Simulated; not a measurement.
# Al₂O₃: Seebeck coefficient against doping

Al₂O₃ in the monoclinic space group C2/c; a = 8.761 Å, b = 5.736 Å, c = 5.100 Å and β = 114.2°. The bands were computed in the unnamed code with PBEsol on 6 × 6 × 6 k-points. The curves assume rigid bands and one relaxation time τ for all carriers. The cell was relaxed with the same functional.

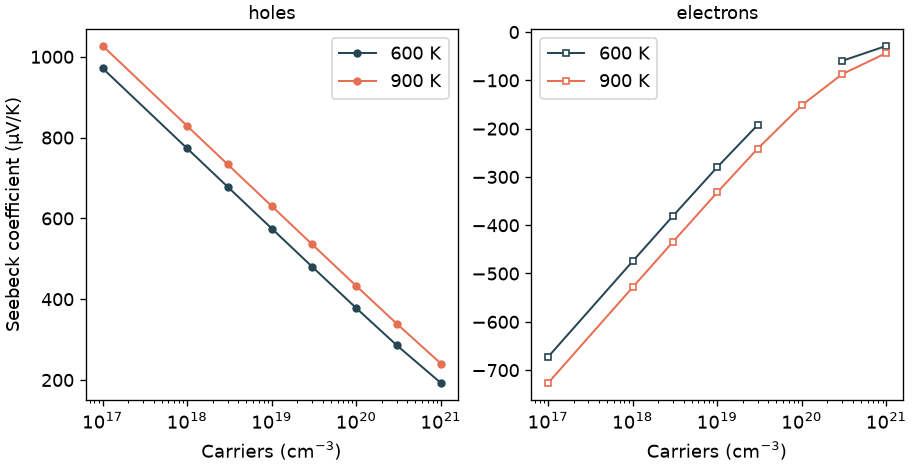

At 600 K and 3 × 10¹⁹ carriers per cm³, S is 480 µV/K for holes and −193 µV/K for electrons. The density-of-states masses at 300 K, all valleys counted, are 5.5 m_e for holes and 0.43 m_e for electrons; the heavier side has the larger |S|. Between 10¹⁸ and 10¹⁹ cm⁻³ |S| of electrons falls by 195 µV/K, close to (k_B/e) ln 10 = 198 µV/K, the step per tenfold doping when carriers are few enough for Boltzmann statistics. At every doping shown |S| is larger at 900 K than at 600 K. A crystal with so wide a gap can hardly be doped like this; the curves show what its bands alone would give. Points that the mesh of k-points doesn't resolve are missing. This is not the usual form of Al₂O₃, which has the space group R3̄c.

Measured cost of this study's runs, whether or not they are used above (unnamed code, PBEsol, Al2O3, 10 atoms, k-mesh 4×4×4, cutoff 600 eV), all on 4 threads of Arm Neoverse V1, shared host:

| run | dense mesh | runs | wall time |
| --- | --- | --- | --- |
| SCF | – | 1 | 5.8 s |
| cell relaxation | – | 2 | 13 to 22 s each |
| SCF, dense-mesh levels and bands, from a saved state | 6×6×6 | 1 | 11 s |
| SCF and states at listed k-points, from a saved state | – | 1 | 12 s |

Each time is that of one step. Some steps read the files of earlier runs, which need not all be listed here.
